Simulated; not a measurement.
System: CsO, space group Immm (No. 71).

The given structure:
```yaml
crystal:
  lattice:
    - [-2.16100, 3.21500, 3.75850]
    - [2.16100, -3.21500, 3.75850]
    - [2.16100, 3.21500, -3.75850]
  atoms:
    - { symbol: Cs, position: [0.25000, 0.25000, 0.00000] }
    - { symbol: Cs, position: [0.75000, 0.75000, 0.00000] }
    - { symbol: O, position: [0.62000, 0.00000, 0.62000] }
    - { symbol: O, position: [0.38000, 0.00000, 0.38000] }
```

Method: biaxial strain in the xy plane and strain along z of a crystal, fractional coordinates fixed, by plane-wave density functional theory with PAW datasets, free energies less that of the undisturbed cell. Level: LDA, no spin polarisation.

wave cutoff 420 eV; k mesh 8×8×8; occupations Gaussian; smearing width 0.05 eV; k shift (0, 0, 0) (mesh steps); start as given.

Describe the result: the map of the energy change over strain zz and strain xx = yy. The grid: strain zz −0.05, −0.025, 0, 0.025, 0.05 ; strain xx = yy −0.05, −0.025, 0, 0.025, 0.05.

At the origin a neighbouring grid point lies 32 meV/atom lower, so the given structure isn't at the minimum of this landscape. The energy change is least, −35 meV/atom, at strain zz of −0.025 and strain xx = yy of −0.05, and largest, 134 meV/atom, at strain zz of 0.05 and strain xx = yy of 0.05. Near the origin the softest direction lies along strain zz, turned by about 16° so that strain xx = yy takes the opposite sign; the curvature across the valley is 3.2 times that along it.

Energy change (meV/atom); rows strain xx = yy, columns strain zz:
```
        -0.05  -0.025    0  0.025  0.05
 -0.05    -29     -35  -33    -24    -9
-0.025    -31     -32  -26    -13     5
     0    -13     -10    0     16    36
 0.025     21      28   40     58    80
  0.05     69      77   92    111   134
```

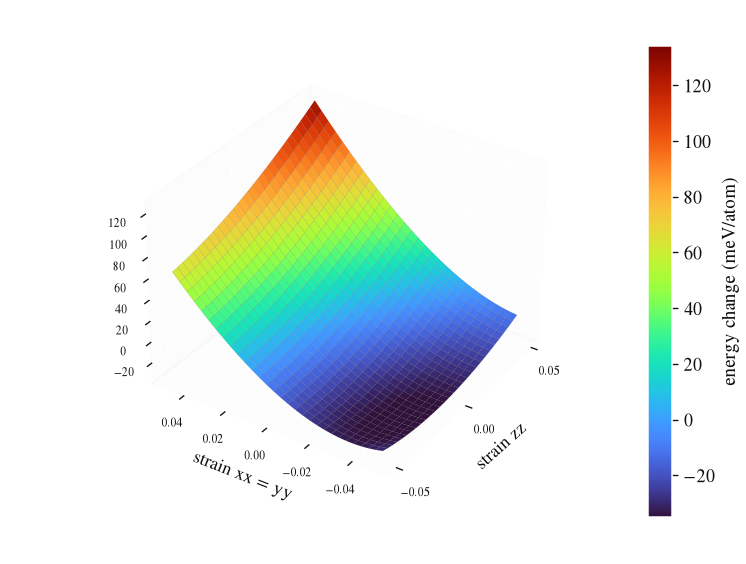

Note: reference crystal is not relaxed.

Cost: 25 of the runs behind this (LDA single point; inputs of 4 atoms) needed 3.3 to 14 s of wall time each (median 4.9 s), on one thread of Arm Neoverse V2 or virtual AMD Turin (Zen 5). Launch command: `dft run input.yaml --threads 1 --pin off --max-ram 2560MiB --backend cpu --events-out ev --progress --plain --runs-dir out`. The hosts were shared, and the program was a development build.
